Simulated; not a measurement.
# Band structure of CdCl₂

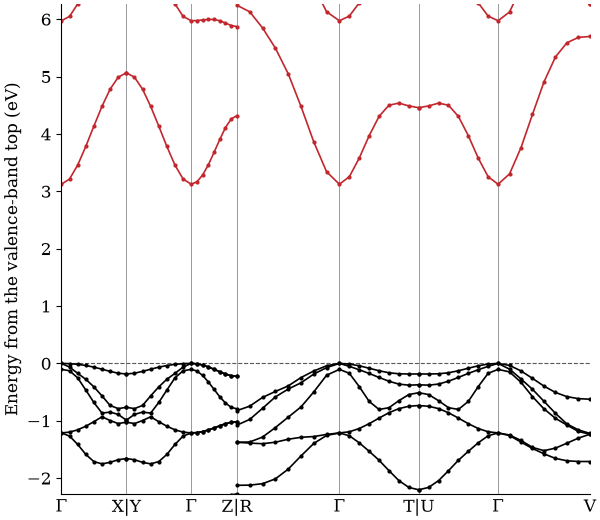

CdCl₂, tetragonal, space group P4̄m2 (No. 115); a = 3.986 Å and c = 5.658 Å. These bands were calculated with the PBEsol functional (a plane-wave cutoff of 420 eV and 6 × 6 × 6 k-points). Dots are the computed points. Zero is the top of the valence band.

Both band edges lie at Γ on this path. The smallest gap on the path, 3.12 eV, is a vertical one to within 0.01 eV. PBEsol as a rule gives too small a gap, so the measured one is probably larger. Spin–orbit coupling isn't included. CdCl₂ normally takes another structure (R3̄m).

Wall times of the underlying runs (PBEsol, CdCl2, 3 atoms, k-mesh 6×6×6, cutoff 420 eV), all on 2 threads of Intel Xeon Platinum 8259CL at 2.50GHz (Skylake/Cascade Lake), shared host:

| run | dense mesh | wall time |
| --- | --- | --- |
| cell relaxation | – | 40 s |
| SCF, dense-mesh levels and bands, from a saved state | 10×10×6 | 26 s |
